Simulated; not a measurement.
# Be₁₂V seen along its three axes

Be₁₂V (space group I4/mmm, No. 139), with a = 7.077 Å and c = 4.059 Å. This is the relaxed structure, by PBE with D3(BJ) dispersion.

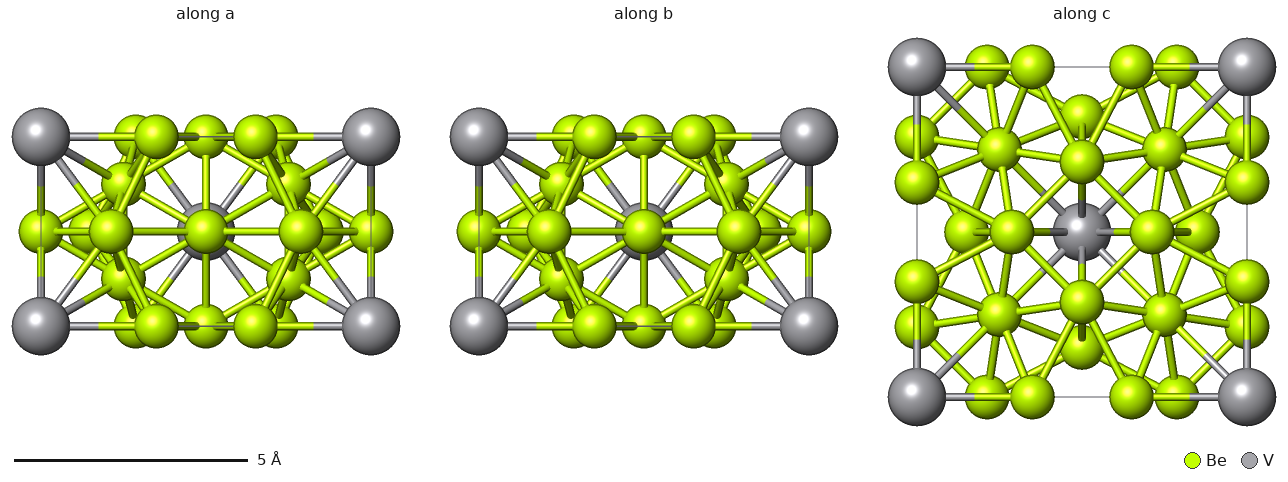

Down c the outline of the cell is a square, 7.08 Å on a side. The other two views show the cell's height c = 4.06 Å.

Atoms that lie behind one another merge in such a view: the 53 balls drawn show at 25 places down a, 25 places down b and 33 places down c.

Whether Be₁₂V takes this structure at room conditions isn't tested here.

Run time: 70 s on 4 threads of Arm Neoverse V1, shared host (cell relaxation, PBE+D3(BJ), spin-polarised, Be12V, 13 atoms, k-mesh 8×8×8, cutoff 420 eV).
